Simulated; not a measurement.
Single-point calculation of TlPd₅As

System: TlPd₅As (7 atoms in the cell).
Method: DFT PBE, scalar-relativistic, plane waves, PAW, no spin polarisation.

The structure derives from a Materials Project entry.

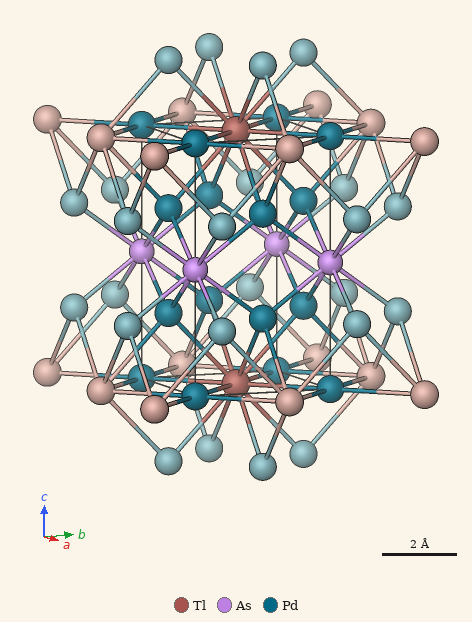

Fig. 1: The structure (ball-and-stick view of the cell of the calculation, seen slightly off an axis; neighbours outside the cell are drawn fainter).

Input
```yaml
crystal:
  lattice:
    - [3.9571079502, 0.0, 0.0]
    - [0.0, 3.9571079502, 0.0]
    - [0.0, 0.0, 6.9604528963]
  atoms:
    - { symbol: Tl, position: [0.5, 0.5, 0.0] }
    - { symbol: As, position: [0.0, 0.0, 0.5] }
    - { symbol: Pd, position: [0.0, 0.0, 0.0] }
    - { symbol: Pd, position: [0.0, 0.5, 0.29276302] }
    - { symbol: Pd, position: [0.5, 0.0, 0.29276302] }
    - { symbol: Pd, position: [0.0, 0.5, 0.70723698] }
    - { symbol: Pd, position: [0.5, 0.0, 0.70723698] }
basis:
  ecutwfc: 420
  fft_grid_basis: typed
kpoints:
  mp_grid: { grid: [8, 8, 6] }
hamiltonian:
  xc: pbe
  pseudopotentials: { kind: paw }
scf:
  occupations: { method: gaussian, width: 0.05 }
output:
  forces: true
  stress: true
  eigenvalues: true
  bader: true
  write_density: true
  volumetric_format: npy
  elf: true
```

Machine: 2 threads of Arm Neoverse N1, 98 GiB of memory available, shared host.

Command:
```bash
dft run input.yaml --threads 2 --pin off --max-ram 4096MiB --backend cpu --events-out ev --progress --plain --runs-dir out
```

Log
```
Engine: dft, aarch64-unknown-linux-gnu
Pseudopotentials: kind: paw
Pseudopotential: Tl, paw, valence charge 13, recommended cutoff 420 eV (normal), Tl.paw
Pseudopotential: As, paw, valence charge 15, recommended cutoff 420 eV (normal), As.paw
Pseudopotential: Pd, paw, valence charge 18, recommended cutoff 420 eV (normal), Pd.paw
Functional definition: PBE
  parameter kappa = 0.804
  parameter beta = 0.06672455060314922
  exchange = pbe_x(kappa = kappa, mu = beta*pi^2/3)
  correlation = pbe_c(beta = beta)
Crystal: 7 atoms, lattice volume = 108.992 Å³
Basis set: ecut = 420 eV, 2135 PW (Γ), exchange–correlation on 54×54×96 points (8 copies of the dense FFT grid, shifted against one another)
Bands: 71, of which v1, the nominal top of the filled ones, is band 59 counted from 1 (58 counted from 0)
Symmetry: 16 space group operations
Space group: P4/mmm (ITA 123), of the structure as read, at distance tolerance 4.8e-5 Å
k-points: 60 of 384
Non-local potential: Tl, projectors of the file, l = 0: 2, l = 1: 2, l = 2: 2, l = 3: 1
Non-local potential: As, projectors of the file, l = 0: 2, l = 1: 2, l = 2: 3, l = 3: 1
Non-local potential: Pd, projectors of the file, l = 0: 2, l = 1: 2, l = 2: 2, l = 3: 1
PAW form: soft (Blöchl's): semilocal exchange-correlation on the pseudo side does not see the compensation charge
PAW one-centre angular grid: Tl, 590 points (default); XC on 64 Gauss nodes
PAW one-centre angular grid: As, 590 points (default); XC on 64 Gauss nodes
PAW one-centre angular grid: Pd, 590 points (default); XC on 64 Gauss nodes
Initial density: superposition of atomic densities (neutral atoms: chi_scale 0, normalization atom), corrected by the library's trained network
Initial wavefunctions: pseudopotential atomic-orbital guess
Functional: x = pbe(κ = 0.804, μ = 0.2195149727645171), c = pbe(β = 0.06672455060314922)
SCF iter   1: F=—  HF=-51166.525952 eV  |F-HF|=—  |Δ(HF+E_count)|=         —  Δρ=3.78e-3  dr2=1.08e-2  ethr=1.77e-3  ⟨swp⟩=5.8  Hψ=15918  notcnv=0  defer=8
preconditioner: auto → LDOS  [insulator: Δε(μ)=0.057 eV  Ē_g=10.270 eV  σ=0.050 eV  W_gap=0.53  n_scr=38 (ndim 8)  ℏωp=29.3 eV  f_vac=0.010  D(μ)=0.53/eV (n_scr^D=2)  ε∞_Penn≈9.2  β→1.0]
SCF iter   2: F=—  HF=-51166.532397 eV  |F-HF|=—  |Δ(HF+E_count)|=   6.45e-3  Δρ=4.31e-3  dr2=3.00e-2  ethr=9.12e-6  ⟨swp⟩=2.0  Hψ=8555  notcnv=0  defer=325
SCF iter   3: F=—  HF=-51166.526141 eV  |F-HF|=—  |Δ(HF+E_count)|=   6.26e-3  Δρ=1.29e-3  dr2=2.65e-3  ethr=9.12e-6  ⟨swp⟩=2.0  Hψ=7536  notcnv=0  defer=325
SCF iter   4: F=—  HF=-51166.525658 eV  |F-HF|=—  |Δ(HF+E_count)|=   4.82e-4  Δρ=4.34e-4  dr2=3.91e-4  ethr=2.25e-6  ⟨swp⟩=2.0  Hψ=5426  notcnv=0  defer=325
SCF iter   5: F=—  HF=-51166.525596 eV  |F-HF|=—  |Δ(HF+E_count)|=   6.20e-5  Δρ=1.31e-4  dr2=2.84e-5  ethr=3.31e-7  ⟨swp⟩=2.0  Hψ=5382  notcnv=0  defer=325
SCF iter   6: F=—  HF=-51166.525632 eV  |F-HF|=—  |Δ(HF+E_count)|=   3.60e-5  Δρ=2.86e-5  dr2=1.38e-6  ethr=2.40e-8  ⟨swp⟩=2.0  Hψ=4892  notcnv=0  defer=324
SCF iter   7: F=—  HF=-51166.525633 eV  |F-HF|=—  |Δ(HF+E_count)|=   1.43e-7  Δρ=1.31e-5  dr2=1.89e-7  ethr=1.17e-9  ⟨swp⟩=2.0  Hψ=5554  notcnv=0  defer=324
SCF iter   8: F=-51166.525633 eV  HF=-51166.525633 eV  |F-HF|=6.56e-9  |Δ(HF+E_count)|=   2.06e-8  Δρ=3.70e-6  dr2=5.35e-9  ethr=8.47e-11  ⟨swp⟩=8.5  Hψ=17051  notcnv=0
SCF 1 converged in 8 iterations: F = -51166.525633 eV  dr2 = 5.35e-9
  greatest PAW one-centre occupation: 0.999 electrons in one spin orbital (limit 2), on the As atom at site 1 (counted from 0), in its partial waves of l = 2
SCF converged after 8 iterations
Free energy (F): -51166.525633 eV
Harris-Foulkes:  -51166.525633 eV  (|F-HF|=6.56e-9)
Internal energy: -51166.524983 eV  (E = F + TS)
E sigma→0 (E₀):  -51166.525308 eV
Entropy (-TS):   -0.000650 eV (-0.093 meV/atom)
Fermi energy:    19.043602 eV
--- Per-component energies (eV) ---
  E_band       = -808.627897
  E_kinetic    = 3028.155952
  E_local      = -11667.253728  (includes V_loc(G=0)·N_el)
  E_nonlocal   = 737.291635
  E_hartree    = 5043.052202
  E_xc         = -1158.113796
  E_vxc        = -1286.968308  (∫ρ·V_xc dr)
  E_paw        = -30762.422086  (= ΣΔE_a)
  E_vpaw       = -1705.956882  (= ΣTr[D̂ρ^β])
  E_aug_tail   = 0.001067  (compensation charges beyond the density's cutoff)
  E_ewald      = -16387.236230
  E_smearing   = -0.000650  (= −TS)
  E_closure    = -0.000000  (closes the sum)
  Σ components = -51166.525633   (vs F -51166.525633, Δ=0.00e0)
--- Forces (eV/Å), atoms counted from 1 ---
  atom   1  Tl     0.00000000     0.00000000     0.00000000
  atom   2  As    -0.00000000     0.00000000     0.00000000
  atom   3  Pd    -0.00000000     0.00000000     0.00000000
  atom   4  Pd     0.00000000     0.00000000    -0.04756959
  atom   5  Pd     0.00000000     0.00000000    -0.04756959
  atom   6  Pd     0.00000000     0.00000000     0.04756959
  atom   7  Pd     0.00000000     0.00000000     0.04756959
  max |Σ_I F_I| component: 6.94e-18 eV/Å
--- Stress (GPa, compression-positive) ---
       14.774558       0.000000       0.000000
        0.000000      14.774558       0.000000
        0.000000       0.000000      14.715028
  P = ⅓ Tr σ = 14.7547 GPa (147.547 kbar)
--- Band table (eV; the first three rows and the last of 60) ---
  k-point 0: bands = ["-65.6400", "-65.6344", "-65.6097", "-65.6047", "-65.2101", "-31.5371", "-31.5371", "-31.5259", "-31.5259", "-31.4518", "-31.4121", "-31.3895", "-31.3432", "-31.2333", "-31.2333", "-31.2277", "-31.2277", "-30.9940", "-30.9940", "-30.9143", "-17.4981", "-17.4981", "-17.4970", "-17.4825", "-17.4789", "5.9103", "7.2046", "7.3126", "7.3157", "7.3943", "7.3943", "9.9177", "11.5855", "13.1005", "13.1005", "13.9800", "14.0136", "14.1394", "14.3504", "14.6824", "14.9227", "14.9227", "14.9824", "16.1609", "16.1609", "16.8336", "16.8436", "16.8514", "16.9690", "17.0276", "17.0276", "17.4172", "17.4996", "17.5944", "17.6423", "17.6423", "18.4518", "18.4826", "18.6969", "18.6969", "21.4805", "21.6975", "23.8942", "23.8942", "24.6545", "24.7639", "25.1682", "25.1682", "27.5780", "27.9998", "28.3083"]
  k-point 1: bands = ["-65.6399", "-65.6345", "-65.6097", "-65.6047", "-65.2101", "-31.5364", "-31.5364", "-31.5267", "-31.5267", "-31.4542", "-31.4119", "-31.3866", "-31.3434", "-31.2333", "-31.2333", "-31.2277", "-31.2277", "-30.9940", "-30.9940", "-30.9147", "-17.4981", "-17.4981", "-17.4970", "-17.4825", "-17.4790", "5.9257", "7.2059", "7.3131", "7.3157", "7.3936", "7.3936", "9.8470", "11.5964", "13.1032", "13.1032", "13.8971", "14.0800", "14.1388", "14.3496", "14.7779", "14.9801", "14.9801", "15.0540", "16.2267", "16.2267", "16.5411", "16.6716", "16.8365", "16.8365", "16.9717", "17.1444", "17.3777", "17.3777", "17.4485", "17.4689", "17.8179", "18.4520", "18.4824", "19.1936", "19.1936", "20.8671", "22.1747", "23.2869", "23.2869", "24.5603", "24.7698", "25.7483", "25.7483", "27.5242", "28.0737", "28.1490"]
  k-point 2: bands = ["-65.6397", "-65.6347", "-65.6097", "-65.6047", "-65.2101", "-31.5345", "-31.5345", "-31.5286", "-31.5286", "-31.4585", "-31.4115", "-31.3815", "-31.3439", "-31.2333", "-31.2333", "-31.2277", "-31.2277", "-30.9940", "-30.9940", "-30.9155", "-17.4981", "-17.4981", "-17.4970", "-17.4825", "-17.4790", "5.9572", "7.2084", "7.3139", "7.3158", "7.3921", "7.3921", "9.7101", "11.6274", "13.1080", "13.1080", "13.7240", "14.1376", "14.2210", "14.3479", "14.9258", "15.1349", "15.1349", "15.2655", "16.0591", "16.3297", "16.3297", "16.4798", "16.4798", "16.7998", "16.9771", "17.0820", "17.0820", "17.3138", "17.4459", "17.4735", "18.0923", "18.4523", "18.4821", "20.0776", "20.0776", "20.1805", "22.3047", "22.3047", "22.6215", "24.3123", "24.7814", "26.6550", "26.6550", "27.4620", "27.8495", "28.2268"]
  k-point 59: bands = ["-65.6245", "-65.6245", "-65.6195", "-65.6195", "-65.2103", "-31.6263", "-31.6055", "-31.4299", "-31.4299", "-31.4045", "-31.3973", "-31.3715", "-31.3715", "-31.3625", "-31.3559", "-31.1607", "-31.1556", "-30.9908", "-30.9908", "-30.9153", "-17.5009", "-17.5009", "-17.4960", "-17.4812", "-17.4790", "6.7238", "7.2142", "7.3252", "7.3252", "7.5042", "7.6347", "11.2954", "12.6934", "12.6934", "14.0116", "14.2245", "14.4295", "14.4295", "14.8972", "14.8972", "14.9057", "15.5671", "15.5671", "15.7112", "16.0309", "16.1228", "16.1228", "16.3320", "16.3618", "16.3618", "16.4656", "16.4656", "16.8959", "16.9183", "17.4254", "17.7142", "17.7608", "17.7956", "18.7631", "19.2569", "19.2569", "19.4386", "19.4386", "24.0258", "24.2902", "24.5355", "25.8986", "25.8986", "26.1168", "26.1168", "27.3614"]
--- Bader charges: 7 sites ---
  site symbol  charge [e]  shift [e]
     0     Tl      0.4424     0.0000
     1     As      0.2620     0.0041
     2     Pd     -0.1981     0.0000
     3     Pd     -0.1266     0.0010
     4     Pd     -0.1266     0.0010
     5     Pd     -0.1266     0.0010
     6     Pd     -0.1266     0.0010
  estimated error of the sums over rays = 4.2e-4 e
```

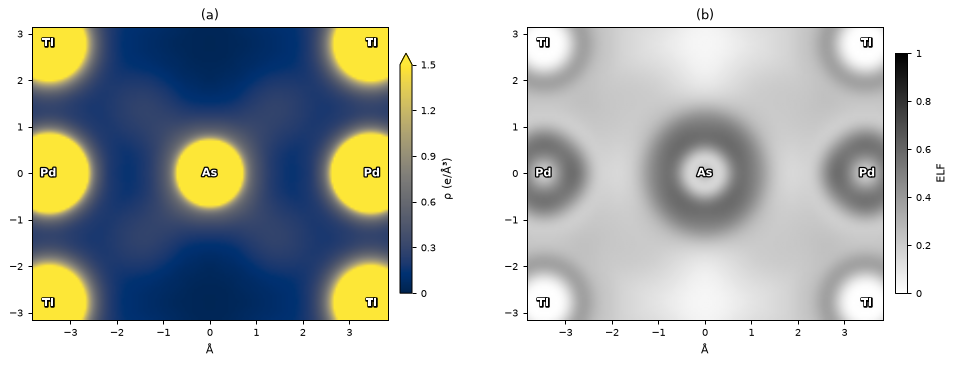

Fig. 2: (a) valence charge density (pseudo); (b) electron localisation function on the (110) plane of the conventional cell. Atoms in the plane: Tl, As and Pd. Tl–Pd (2.80 Å): the density is about 0.29 e/Å³ at the midpoint; the ELF is about 0.20 at the midpoint. Away from the nuclei the density in this plane falls to 0.03 e/Å³ at its lowest. The strong features right at Pd lie inside the PAW spheres (semicore, d or f shells) and say nothing about bonding. Core electrons are frozen (PAW), so the fields are smoothed inside the atomic spheres.

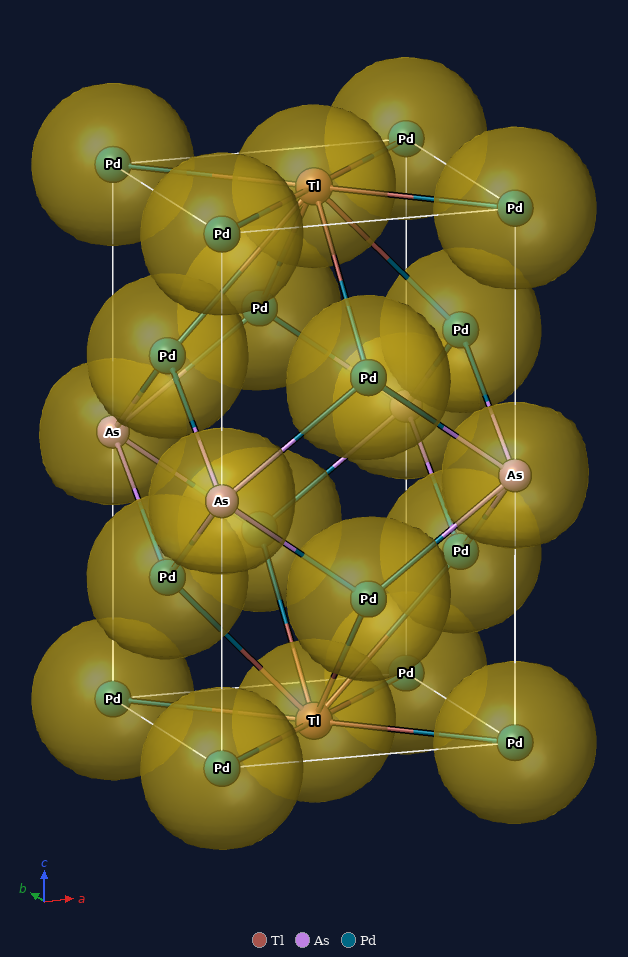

Fig. 3: Isosurface of the valence charge density (pseudo) at 0.6 e/Å³ (yellow), seen slightly off an axis. Sticks mark near contacts. The outline is the cell set on symmetry axes. At this value the density breaks into separate islands; it holds about 80 % of the electrons treated as valence (semicore included). It is pinched off along the As–Pd (2.45 Å), Tl–Pd (2.80 Å) and Tl–Pd (2.84 Å) contacts. On the grid the lowest density along these lines, outside the cores, is 0.51 e/Å³ (As–Pd, 2.45 Å), 0.29 e/Å³ (Tl–Pd, 2.80 Å) and 0.28 e/Å³ (Tl–Pd, 2.84 Å).

Summary

```tsv
quantity	value
outcome	converged
space group (tolerance 0.01 Å)	P4/mmm (123)
electrons treated	118
free energy	−51166.5256 eV
Fermi energy	19.044 eV
gap on the k-point mesh	none (metallic)
pressure	14.75 GPa
largest force (length of the vector)	0.048 eV/Å
wall time	60 s (CPU time 2 min)
peak memory	0.62 GiB
```

Notes

Spin–orbit coupling is left out, which matters for Tl. The cell is under a pressure of 14.8 GPa at this level, so it is not at its equilibrium volume.
